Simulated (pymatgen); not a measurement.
# MoSe₂: X-ray powder diffraction

MoSe₂, hexagonal, space group P6₃/mmc (No. 194), with a = 3.288 Å and c = 12.900 Å. This is a computed pattern, not a measured one: kinematic X-ray intensities for Cr Kα radiation (2.2910 Å) from 0° to 90°, with the atoms at rest and neutral spherical atoms. Lines under 0.5 % of the strongest are left out.

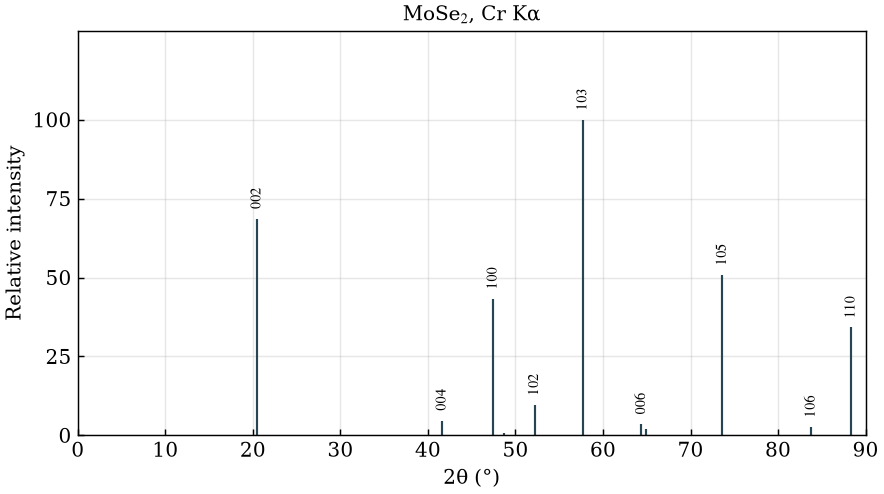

The highest line, (103), stands at 2θ = 57.70° (d = 2.374 Å). The next strongest, (002) at 20.46°, reaches 69 % of it. The lines (002), (004) and (006) are orders of reflection by the same planes, stacked along the long c axis. Five lines reach a fifth of the strongest: (002), (100), (103), (105) and (110).

Run time: 2.3 s on 1 thread of Arm Neoverse N1, shared host (pymatgen, X-ray powder pattern, MoSe2).
